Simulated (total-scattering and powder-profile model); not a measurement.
# Peak widths in the powder pattern of Li₂TiGeO₅: size and strain

Li₂TiGeO₅ in the tetragonal space group P4/nmm; a = 6.659 Å and c = 4.553 Å (computed by DFT). The lines were simulated for Cu Kα₁ and Kα₂ radiation with everything equal but the crystallites: large ones, ones of 20 nm and 5 nm, and ones with a microstrain of 0.4 %. The left panel shows the shape that the simulation gives one line, without its neighbours; the right one shows the widths of all lines. All widths are those of the Kα₁ line alone; the Kα₂ line beside it widens the peak that is measured.

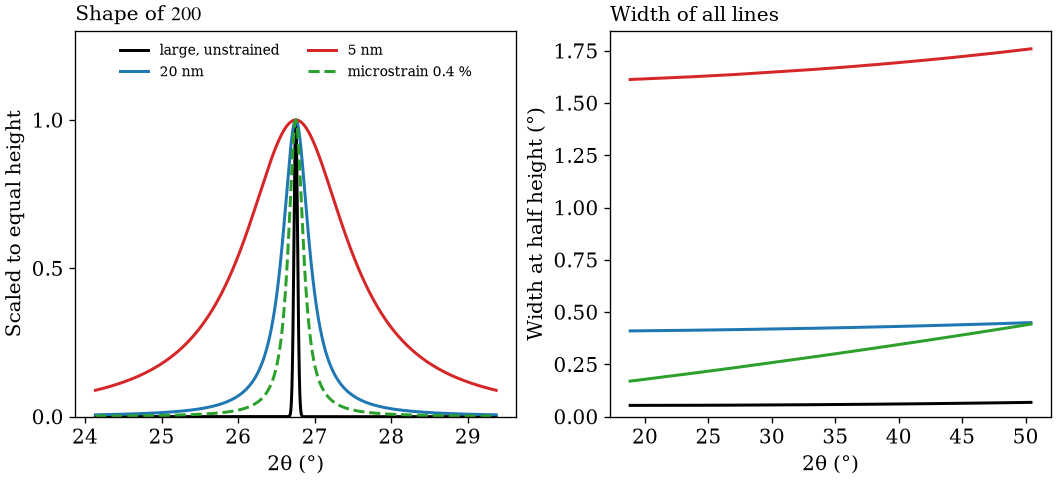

(200) at 26.8° is 0.055° wide for large, unstrained crystallites, which is the instrument's share, and 1.636° for crystallites of 5 nm. Scherrer's formula D = 0.9λ/(β cos θ), with the difference of 1.581° as β, gives 5.2 nm, close to the 5 nm put in. Microstrain, a spread of the lattice constants, broadens lines by 4ε tan θ and so acts most at high angles (0.170° to 0.443° wide over this range at 0.4 %), while the size broadens them by 1/cos θ, nearly evenly at low angles. That difference tells the two apart. Whether Li₂TiGeO₅ takes this structure at room conditions isn't tested here.
